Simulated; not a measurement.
# Magnetic order in a calculation of BaFeF₄

BaFeF₄ in the orthorhombic space group Cmc2₁. Collinear spins, PBEsol+U. Red arrows stand for moments up, blue ones for moments down; the arrows' direction in space is only a way to draw them. Other atoms are drawn small. Thin lines mark a cell that repeats in the calculation.

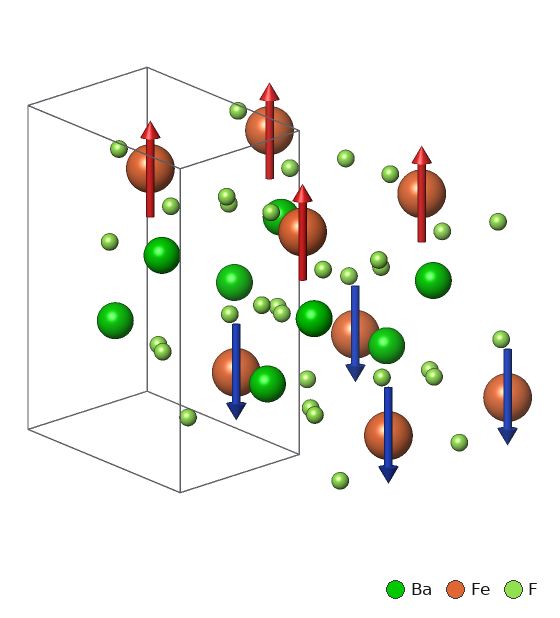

The Fe atoms carry 3.40 μB each, as the program attributes them to the atoms. Counted once each, as many moments point up as down, so the order is antiferromagnetic; the picture shows some atoms more than once. Seen from any one Fe atom, both Fe at 3.89 Å are antiparallel; both Fe at 4.24 Å are parallel; all four Fe at 5.75 Å are antiparallel. One run doesn't tell whether another order has a lower energy.

Run time: 24 s on 8 threads of Arm Neoverse V2, shared host (SCF, PBEsol+U, spin-polarised, BaFeF4, 12 atoms, k-mesh 6×6×4, cutoff 420 eV).
